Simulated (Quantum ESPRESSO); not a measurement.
**GaP (F-43m): converging a phonon run**

Which settings are enough for the phonons of GaP (F-43m)?

Program: Quantum ESPRESSO 7.5. Level of theory: DFT LDA, scalar-relativistic, plane waves, PseudoDojo norm-conserving pseudopotentials. Results are calculated unless marked as measured.

Experimental background.

For GaP, zinc blende (literature value (Refs. 34, 36)), “Temperature dependence of the optical phonon reflection band in GaP” (2021, arxiv:2105.06662) quotes earlier work: static dielectric constant (static dielectric constant (paper prints symbol eps_inf but compares …) 11.147 [Literature value printed with the symbol eps_inf, but compared with the static constant …]; Raman mode (TO at Gamma) 367.3 cm⁻¹ at 300 K; infrared mode (TO at Gamma) 366.3 ± 0.3 cm⁻¹ at 300 K.

## (1) Starting point

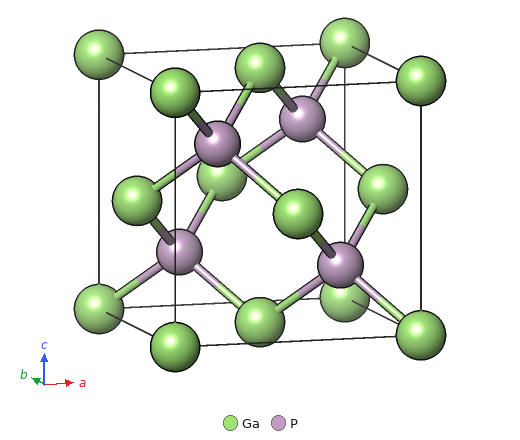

The cell as given, slightly off an axis (gallium green, phosphorus pink). This picture shows the conventional cell, with its axes. Bonds to atoms that aren't drawn are left out. Some periodic images of atoms are drawn too.

As a file:

```
CELL_PARAMETERS angstrom
-2.72525 0.00000 2.72525
0.00000 2.72525 2.72525
-2.72525 2.72525 0.00000
ATOMIC_POSITIONS crystal
Ga 0.00000 0.00000 0.00000
P 0.25000 0.25000 0.25000
```

## (2) A probe with smearing

A cheap run with smearing and empty bands tells whether the crystal has a gap, which decides between fixed occupations and smearing later on.

Contents of probe.in:

```
&control
   calculation = 'scf'
   prefix = 'x'
   outdir = './tmp'
   pseudo_dir = './pseudo'
   tprnfor = .true.
   tstress = .true.
   verbosity = 'high'
/
&system
   ibrav = 2
   celldm(1) = 10.29995224
   nat = 2
   ntyp = 2
   ecutwfc = 80.0
   occupations = 'smearing'
   smearing = 'gaussian'
   degauss = 0.01
/
&electrons
   conv_thr = 1.0d-07
   mixing_beta = 0.7
   electron_maxstep = 100
/
ATOMIC_SPECIES
 Ga     69.7230  Ga.upf
 P      30.9738  P.upf
ATOMIC_POSITIONS crystal
 Ga     0.000000000   0.000000000   0.000000000
 P      0.250000000   0.250000000   0.250000000
K_POINTS automatic
 6 6 6 0 0 0
```

Launch:

```
$ OMP_NUM_THREADS=1 mpirun -n 8 pw.x -nk 8 -in probe.in > probe.out
```

The program printed:

```text
[banners, grids, parts of the stress and lines that vanish by symmetry left out]
Program PWSCF v.7.5
     bravais-lattice index     =            2
     lattice parameter (alat)  =      10.3000  a.u.
[...]
kinetic-energy cutoff     =      80.0000  Ry
     charge density cutoff     =     320.0000  Ry
     scf convergence threshold =      1.0E-07
[...]
Exchange-correlation= SLA  PW   NOGX NOGC
                           (   1   4   0   0   0   0   0)
[...]
24 Sym. Ops. (no inversion) found
[...]
(     0          1          0      )
                  (     0          0          1      )
[...]
(  0.0000000  1.0000000  0.0000000 )
                  (  0.0000000  0.0000000  1.0000000 )
[...]
(     1          0         -1      )
                  (     0          0         -1      )
[...]
(  0.0000000  1.0000000  0.0000000 )
[...]
(    -1          0          1      )
                  (    -1          0          0      )
[...]
(  0.0000000  0.0000000  1.0000000 )
                  (  0.0000000 -1.0000000  0.0000000 )
[...]
number of k points=    16  Gaussian smearing, width (Ry)=  0.0100
[...]
End of self-consistent calculation
[...]
the Fermi energy is     8.2342 ev
!    total energy              =    -166.69658618 Ry
[...]
convergence has been achieved in   6 iterations
[...]
atom    1 type  1   force =     0.00000000    0.00000000    0.00000000
     atom    2 type  2   force =     0.00000000    0.00000000    0.00000000
[...]
Total force =     0.000000     Total SCF correction =     0.000000
[...]
total   stress  (Ry/bohr**3)                   (kbar)     P=      -29.07
[...]
XML data file, charge density, pseudopotentials, collected wavefunctions

   JOB DONE.
```

Elapsed: 4 s, on 8 MPI ranks of Intel Xeon at 2.70GHz, shared host.

Read from the output:

```
volume per atom   : 20.24 Å³
pressure          : -2.907 GPa
gap on the k-mesh : 1.498 eV
```

A gap of 1.5 eV opens on this mesh, so the crystal is taken as an insulator; the start stands at -2.9 GPa.

## (3) Relaxing the cell and atoms

Frequencies change by per cents with a per cent of volume, so the structure is first brought to rest at this level of theory.

Contents of relax.in:

```
&control
   calculation = 'vc-relax'
   prefix = 'x'
   outdir = './tmp'
   pseudo_dir = './pseudo'
   tprnfor = .true.
   tstress = .true.
   forc_conv_thr = 2.0d-05
   etot_conv_thr = 1.0d-07
   nstep = 40
/
&system
   ibrav = 2
   celldm(1) = 10.29995224
   nat = 2
   ntyp = 2
   ecutwfc = 80.0
   occupations = 'fixed'
   nbnd = 11
/
&electrons
   conv_thr = 1.0d-11
   mixing_beta = 0.7
   electron_maxstep = 100
/
&ions
/
&cell
   press_conv_thr = 0.2
/
ATOMIC_SPECIES
 Ga     69.7230  Ga.upf
 P      30.9738  P.upf
ATOMIC_POSITIONS crystal
 Ga     0.000000000   0.000000000   0.000000000
 P      0.250000000   0.250000000   0.250000000
K_POINTS automatic
 10 10 10 0 0 0
```

Launch:

```
$ OMP_NUM_THREADS=1 mpirun -n 8 pw.x -nk 8 -in relax.in > relax.out
```

The program printed:

```text
[banners, grids, parts of the stress and lines that vanish by symmetry left out]
[banner, memory and clock lines left out]
Program PWSCF v.7.5

[...]
kinetic-energy cutoff     =      80.0000  Ry
     charge density cutoff     =     320.0000  Ry
     scf convergence threshold =      1.0E-11
[...]
energy convergence thresh.=      1.0E-07
     force convergence thresh. =      2.0E-05
     press convergence thresh. =      2.0E-01
     Exchange-correlation= SLA  PW   NOGX NOGC
                           (   1   4   0   0   0   0   0)
[...]
24 Sym. Ops. (no inversion) found
[...]
number of k points=    47
[...]
End of self-consistent calculation
[...]
highest occupied, lowest unoccupied level (ev):     7.3584    8.8206
!    total energy              =    -166.69789171 Ry
[...]
convergence has been achieved in  10 iterations
[...]
atom    1 type  1   force =    -0.00000000   -0.00000000   -0.00000000
     atom    2 type  2   force =    -0.00000000   -0.00000000   -0.00000000
     Total force =     0.000000     Total SCF correction =     0.000000
[...]
total   stress  (Ry/bohr**3)                   (kbar)     P=      -29.30
[...]
number of bfgs steps    =   0
[...]
CELL_PARAMETERS (alat= 10.29995224)
[...]
ATOMIC_POSITIONS (crystal)
Ga               0.0000000000       -0.0000000000        0.0000000000
P                0.2500000000        0.2500000000        0.2500000000
[...]
New effective cutoffs (rho, wfc):  322.86   80.79
[...]
End of self-consistent calculation
[...]
highest occupied, lowest unoccupied level (ev):     7.5560    8.9949
!    total energy              =    -166.69853726 Ry
[...]
convergence has been achieved in   7 iterations
[...]
atom    1 type  1   force =    -0.00000000   -0.00000000    0.00000000
     atom    2 type  2   force =     0.00000000    0.00000000    0.00000000
     Total force =     0.000000     Total SCF correction =     0.000000
[...]
total   stress  (Ry/bohr**3)                   (kbar)     P=      -17.31
[...]
number of bfgs steps    =   1
[...]
CELL_PARAMETERS (alat= 10.29995224)
[...]
ATOMIC_POSITIONS (crystal)
Ga               0.0000000000       -0.0000000000       -0.0000000000
P                0.2500000000        0.2500000000        0.2500000000
[...]
New effective cutoffs (rho, wfc):  327.46   81.95
[...]
End of self-consistent calculation
[...]
highest occupied, lowest unoccupied level (ev):     7.8414    9.2453
!    total energy              =    -166.69885540 Ry
[...]
convergence has been achieved in   9 iterations
[...]
atom    1 type  1   force =    -0.00000000    0.00000000    0.00000000
     atom    2 type  2   force =    -0.00000000   -0.00000000    0.00000000
     Total force =     0.000000     Total SCF correction =     0.000000
[...]
total   stress  (Ry/bohr**3)                   (kbar)     P=        1.09
[...]
number of bfgs steps    =   2
[...]
CELL_PARAMETERS (alat= 10.29995224)
[...]
ATOMIC_POSITIONS (crystal)
[...]
New effective cutoffs (rho, wfc):  327.19   81.88
[...]
End of self-consistent calculation
[...]
highest occupied, lowest unoccupied level (ev):     7.8245    9.2305
!    total energy              =    -166.69885657 Ry
[...]
convergence has been achieved in   7 iterations
[...]
atom    1 type  1   force =    -0.00000000    0.00000000   -0.00000000
     atom    2 type  2   force =    -0.00000000   -0.00000000   -0.00000000
     Total force =     0.000000     Total SCF correction =     0.000000
[...]
total   stress  (Ry/bohr**3)                   (kbar)     P=       -0.04
[...]
number of bfgs steps    =   3
[...]
small trust_radius: resetting bfgs history
[...]
CELL_PARAMETERS (alat= 10.29995224)
[...]
ATOMIC_POSITIONS (crystal)
[...]
New effective cutoffs (rho, wfc):  327.20   81.88
[...]
End of self-consistent calculation
[...]
highest occupied, lowest unoccupied level (ev):     7.8248    9.2308
!    total energy              =    -166.69885657 Ry
[...]
convergence has been achieved in   4 iterations
[...]
atom    1 type  1   force =     0.00000000    0.00000000    0.00000000
     atom    2 type  2   force =     0.00000000    0.00000000    0.00000000
     Total force =     0.000000     Total SCF correction =     0.000000
[...]
total   stress  (Ry/bohr**3)                   (kbar)     P=       -0.02
[...]
bfgs converged in   5 scf cycles and   4 bfgs steps
[...]
End of BFGS Geometry Optimization
     Final enthalpy           =    -166.6988565691 Ry
     File ./tmp/x.bfgs deleted, as requested
[...]
CELL_PARAMETERS (alat= 10.29995224)
[...]
ATOMIC_POSITIONS (crystal)
Ga               0.0000000000       -0.0000000000        0.0000000000
P                0.2500000000        0.2500000000        0.2500000000
[...]
Final scf calculation at the relaxed structure.
[...]
kinetic-energy cutoff     =      80.0000  Ry
     charge density cutoff     =     320.0000  Ry
     scf convergence threshold =      1.0E-13
[...]
press convergence thresh. =      2.0E-01
     Exchange-correlation= SLA  PW   NOGX NOGC
                           (   1   4   0   0   0   0   0)
[...]
24 Sym. Ops. (no inversion) found
[...]
number of k points=    47
[...]
End of self-consistent calculation
[...]
highest occupied, lowest unoccupied level (ev):     7.8248    9.2308
!    total energy              =    -166.69884460 Ry
[...]
convergence has been achieved in  12 iterations
[...]
atom    1 type  1   force =     0.00000000    0.00000000    0.00000000
     atom    2 type  2   force =    -0.00000000   -0.00000000   -0.00000000
     Total force =     0.000000     Total SCF correction =     0.000000
[...]
total   stress  (Ry/bohr**3)                   (kbar)     P=       -0.20
[...]
XML data file, charge density, pseudopotentials, collected wavefunctions
```

Wall time 46 s (8 MPI ranks); 6 min of CPU time.

Step by step:

```
step  energy less that of the first step (eV)  largest force (eV/Å)  pressure (GPa)  volume (Å³)
   1                                   0.0000                0.0000           -2.93        40.48
   2                                  -0.0088                0.0000           -1.73        39.88
   3                                  -0.0131                0.0000            0.11        39.04
   4                                  -0.0131                0.0000            0.00        39.09
   5                                  -0.0131                0.0000            0.00        39.09
   6                                  -0.0130                0.0000           -0.02        39.09
```

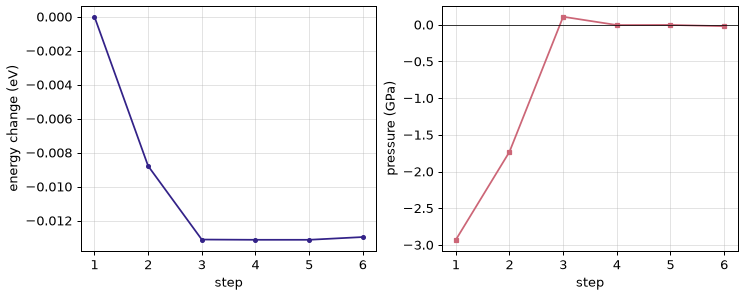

Energy and pressure along the relaxation.

```
conventional cell, symmetrised  before  after  change
                         a (Å)   5.451  5.387  -1.2 %
                         b (Å)   5.451  5.387  -1.2 %
                         c (Å)   5.451  5.387  -1.2 %
              volume (Å³/atom)   20.24  19.54  -3.4 %
```

Final coordinates:

```xyz
2
Lattice="-2.6937 0.0000 2.6937 0.0000 2.6937 2.6937 -2.6937 2.6937 0.0000" Properties=species:S:1:pos:R:3 pbc="T T T"
Ga    0.0000    0.0000    0.0000
P    -1.3468    1.3468    1.3468
```

The last row of the table of steps is pw.x's closing run on a basis chosen anew for the final cell, so its energy can jump.

Read from the output:

- volume per atom: 19.54 Å³
- pressure: -0.02 GPa
- gap on the k-mesh: 1.406 eV

The volume changes by -3.4 % from the cell with which this run began.

## (4) Ground state

Perturbation theory inherits every error of the wavefunctions, so the threshold is set near the limit of the arithmetic. With a gap, occupations are fixed, which also allows the response to an electric field.

Contents of scf.in:

```
&control
   calculation = 'scf'
   prefix = 'x'
   outdir = './tmp'
   pseudo_dir = './pseudo'
   tprnfor = .true.
   tstress = .true.
/
&system
   ibrav = 2
   celldm(1) = 10.18058646
   nat = 2
   ntyp = 2
   ecutwfc = 80.0
   occupations = 'fixed'
   nbnd = 11
/
&electrons
   conv_thr = 1.0d-12
   mixing_beta = 0.7
   electron_maxstep = 100
/
ATOMIC_SPECIES
 Ga     69.7230  Ga.upf
 P      30.9738  P.upf
ATOMIC_POSITIONS crystal
 Ga     0.000000000   0.000000000   0.000000000
 P      0.250000000   0.250000000   0.250000000
K_POINTS automatic
 12 12 12 0 0 0
```

Launch:

```
$ OMP_NUM_THREADS=1 mpirun -n 8 pw.x -nk 8 -in scf.in > scf.out
```

The program printed:

```text
[banners, grids, parts of the stress and lines that vanish by symmetry left out]
[banner, memory and clock lines left out]
Program PWSCF v.7.5

[...]
kinetic-energy cutoff     =      80.0000  Ry
     charge density cutoff     =     320.0000  Ry
     scf convergence threshold =      1.0E-12
[...]
Exchange-correlation= SLA  PW   NOGX NOGC
                           (   1   4   0   0   0   0   0)
[...]
24 Sym. Ops. (no inversion) found
[...]
number of k points=    72
[...]
End of self-consistent calculation
[...]
highest occupied, lowest unoccupied level (ev):     7.8245    9.2173
!    total energy              =    -166.69887523 Ry
[...]
convergence has been achieved in   9 iterations
[...]
atom    1 type  1   force =    -0.00000000   -0.00000000   -0.00000000
     atom    2 type  2   force =     0.00000000    0.00000000    0.00000000
     Total force =     0.000000     Total SCF correction =     0.000000
[...]
total   stress  (Ry/bohr**3)                   (kbar)     P=       -0.19
[...]
XML data file, charge density, pseudopotentials, collected wavefunctions
```

Wall time 13 s (8 MPI ranks); 99 s of CPU time.

This step gave:

| Property | Result |
| --- | --- |
| pressure | -0.019 GPa |
| gap on the k-mesh | 1.393 eV |

The cell stands at -0.019 GPa, close enough for phonons.

(Continued in part 2 of 7.)

[Host names and launcher messages were left out of these logs when they were recorded.]

[Logs are printed without paths, hosts, clocks, repeated set-up lines and the standing remarks that a program may print on its own settings, such as how far it seeks lower states.]

[Hosts, paths, dates, database ids (printed as entryN), source tags and the programs' standing remarks are cut or masked in the printed files.]
